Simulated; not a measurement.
# ε₂ of ZnS by PBEsol, r²SCAN and PBE

ZnS in the cubic space group F4̄3m, a = 5.404 Å. The same cell was run with PBEsol, r²SCAN and PBE on 12 × 12 × 12 k-points with the bands interpolated in between, from independent transitions between the bands. The plot shows ε₂.

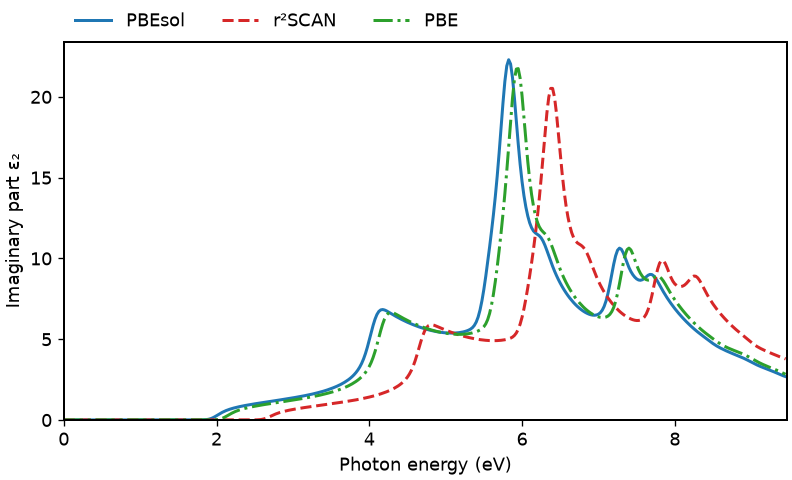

| functional | smallest vertical gap (eV) | ε∞ | one peak of ε₂ (eV) |
| --- | --- | --- | --- |
| PBEsol | 1.97 | 6.53 | 5.8 |
| r²SCAN | 2.66 | 5.63 | 6.4 |
| PBE | 2.11 | 6.31 | 5.9 |

r²SCAN opens the widest vertical gap, 2.66 eV, 0.69 eV more than PBEsol, and has the lowest ε∞. Moved up by 0.55 eV, the curve of PBEsol stays within 10 % of the tallest peak from that of r²SCAN. Excitons are missing, so measured absorption is stronger near its onset. Local fields are left out. All of these functionals as a rule give too small a gap.

Unless a measurement is named, the values are calculated.

Wall times of the underlying runs (SCF, optical response and bands, ZnS, 2 atoms, k-mesh 7×7×7, dense mesh 12×12×12), all on 4 threads of Arm Neoverse V2, shared host:

| level | cutoff | wall time |
| --- | --- | --- |
| PBEsol | 420 eV | 5.4 s |
| r2SCAN | 500 eV | 10 s |
| PBE | 420 eV | 5.3 s |
